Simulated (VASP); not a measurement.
## A VASP study of BaTi2Bi2O (PBEsol): structure first, properties next

Aim: relax BaTi2Bi2O, then compute properties on the relaxed cell. The steps: relaxing cell and atoms (PBEsol), second relaxation, single point with fields (PBEsol), band structure (PBEsol), total and projected DOS (PBEsol), electric field gradients (PBEsol) and independent-particle dielectric function (PBEsol). The start is a computed cell from the Materials Project.

Main program and level: VASP 6.6.1; PBEsol, no spin polarisation; plane waves and PAW (Ba_sv, Ti_sv, Bi_d, O).

**1. The structure**

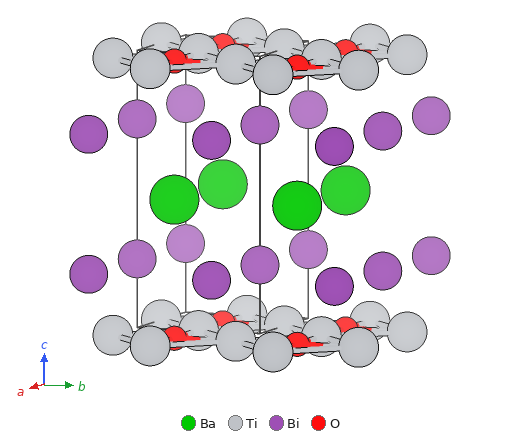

The starting structure, seen slightly off an axis (barium green, titanium light grey, bismuth purple, oxygen red). 2×2×1 cells are drawn. Some periodic images of atoms are drawn too.

**2. Relaxing cell and atoms (PBEsol)**

The start need not lie at this functional's minimum. ISIF = 3 frees volume, shape and positions, and EDIFFG sets the threshold on forces and stress at which the search stops. PBEsol restores the gradient expansion of exchange and is tuned for the cells of solids.

Contents of INCAR:

```
SYSTEM = BaTi2Bi2O
PREC = Accurate
ENCUT = 520
EDIFF = 1E-06
NELM = 100
ISMEAR = 0
SIGMA = 0.05
LREAL = .FALSE.
ALGO = Normal
GGA = PS
NBANDS = 43
LASPH = .TRUE.
LORBIT = 11
LWAVE = .FALSE.
LCHARG = .FALSE.
KPAR = 4
IBRION = 2
NSW = 60
ISIF = 3
EDIFFG = -0.01
```

Contents of POSCAR:

```
BaTi2Bi2O
1.0
    4.1153140000      0.0000000000      0.0000000000
    0.0000000000      4.1153140000      0.0000000000
    0.0000000000      0.0000000000      8.7072780000
Ba Ti Bi O
1 2 2 1
Direct
    0.5000000000      0.5000000000      0.5000000000
    0.0000000000      0.5000000000      0.0000000000
    0.5000000000      0.0000000000      0.0000000000
    0.0000000000      0.0000000000      0.2475640000
    0.0000000000      0.0000000000      0.7524360000
    0.5000000000      0.5000000000      0.0000000000
```

Contents of KPOINTS:

```
Automatic mesh
0
Gamma
7 7 3
0 0 0
```

PAW data sets: Ba_sv, Ti_sv, Bi_d and O (PBE family, release 64).

The run is started by

```
$ mpirun -np 4 vasp_std
```

The runs that follow: second relaxation; single point with fields (PBEsol); band structure (PBEsol); total and projected DOS (PBEsol); electric field gradients (PBEsol); independent-particle dielectric function (PBEsol).

What does the calculation give for the relaxed volume?

With PBEsol, BaTi2Bi2O relaxes to 23.34 Å³/atom in space group P4/mmm (held by the symmetry of the run) and comes out as a metal. Band structure (PBEsol): Of the bands kept, 3 cross the Fermi level on this path. Spin-orbit coupling is left out, and with elements this heavy it would split and shift bands near the Fermi level.

| Item | Value |
| --- | --- |
| relaxed volume | 23.34 Å³/atom |
| band gap | none, a metal |
| largest field gradient Vzz | -161.55 V/Å² on Bi4 |

The k-sampling is coarse for a metal, so the Fermi level, pressures and the shape of the cell carry errors. Magnetism was not tested. No search among competing phases was made, and a listed structure need not be the one stable at ambient conditions. All values are for a static lattice at zero temperature.

Measured cost of this study's runs, whether or not they are used above (VASP, PBEsol, BaTi2Bi2O, 6 atoms, cutoff 520 eV), all on 4 MPI ranks of Intel Xeon Platinum 8124M at 3.00GHz (Skylake/Cascade Lake), shared host:

| run | k-mesh | runs | wall time |
| --- | --- | --- | --- |
| cell relaxation | 7×7×3 | 2 | 34 s to 3.6 min each |
| SCF | 7×7×3 | 1 | 36 s |
| SCF and bands | 7×7×3 | 1 | 2.8 min |
| SCF and DOS | 10×10×5 | 1 | 1.9 min |
| SCF and field gradients | 7×7×3 | 1 | 36 s |
| SCF and optical response | 10×10×5 | 1 | 2.8 min |

[Lines on the potential files, build, host, timing and source positions are cut from VASP's logs without a mark.]

[Logs are printed without paths, hosts, clocks, repeated set-up lines and the standing remarks that a program may print on its own settings, such as how far it seeks lower states.]

[Hosts, paths, dates, database ids (printed as entryN), source tags and the programs' standing remarks are cut or masked in the printed files.]

[A measured line is paired with the nearest computed mode of its activity, which favours agreement.]

[In band tables of VASP the shares of atoms and orbitals are scaled to a sum of 1 inside the atoms' spheres.]
